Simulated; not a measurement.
# TiO2: the cost of one run

Computed with an electronic-structure code (DFT r2SCAN, scalar-relativistic, plane waves, PAW, unless a step's input says otherwise).

2 further runs of the same task are left out: 2 set aside as unsound or not needed.

### 1 The starting structure

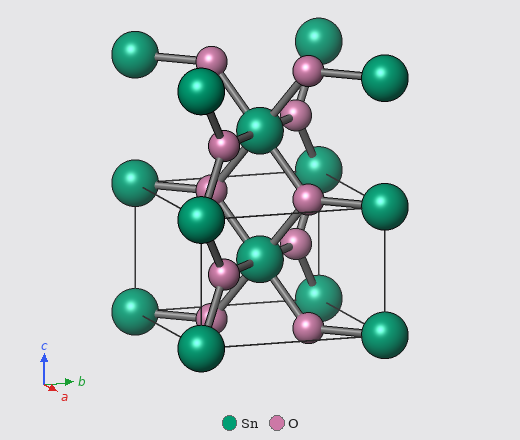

Start, viewed slightly off an axis; tin teal, oxygen pink. 1×1×2 cells are drawn. Atoms on the faces are drawn again on the opposite ones.

Structure file:

```
Sn O
1.0
     4.75982    0.00000    0.00000
     0.00000    4.76006    0.00000
     0.00000    0.00000    3.20071
Sn O
2 4
Direct
  0.50000 0.50000 0.50000
  0.00000 0.00000 0.00000
  0.30586 0.30596 0.00000
  0.80586 0.19404 0.50000
  0.19414 0.80596 0.50000
  0.69414 0.69404 0.00000
```

It goes back to an entry of the Materials Project, which need not be the stable form.

It is the result of an earlier relaxation at this level (volume 12.09 Å³/atom; gap on the mesh: 1.77 eV).

### 2 Sn → Ti: the starting cell

TiO2 starts from the relaxed positions of SnO2, with all lengths scaled by 1.048, a guess from tabulated radii. Atoms that may carry a moment start with parallel spins.

### 3 Quick check of gap, pressure and forces (TiO2)

input.yaml

```yaml
crystal:
  lattice:
    - [4.9895609115, 0.0, 0.0]
    - [0.0, 4.9898119869, 0.0]
    - [0.0, 0.0, 3.355199911]
  atoms:
    - { symbol: Ti, position: [0.5, 0.5, 0.5], spin: 1.0 }
    - { symbol: Ti, position: [0.0, 0.0, 0.0], spin: 1.0 }
    - { symbol: O, position: [0.3058623572, 0.3059582262, 0.0] }
    - { symbol: O, position: [0.8058623572, 0.1940417738, 0.5] }
    - { symbol: O, position: [0.1941376428, 0.8059582262, 0.5] }
    - { symbol: O, position: [0.6941376428, 0.6940417738, 0.0] }
basis:
  ecutwfc: 500
kpoints:
  mp_grid: { grid: [4, 4, 6] }
hamiltonian:
  xc: r2scan
scf:
  occupations: { method: gaussian, width: 0.1 }
  lower_state_search: "off"
output:
  forces: true
  stress: true
  eigenvalues: true
  populations: true
magnetization:
  spin_polarized: true
```

Launch:

```console
> dft run input.yaml --threads 1 --pin off --max-ram 2560MiB --backend cpu --events-out ev --progress --plain --runs-dir out
```

**Question.** How long does this run take on 1 thread of Intel Xeon Platinum 8259CL at 2.50GHz (Skylake/Cascade Lake), shared host, and how much memory does it need?

About 62 s, with a peak of 0.7 GiB.
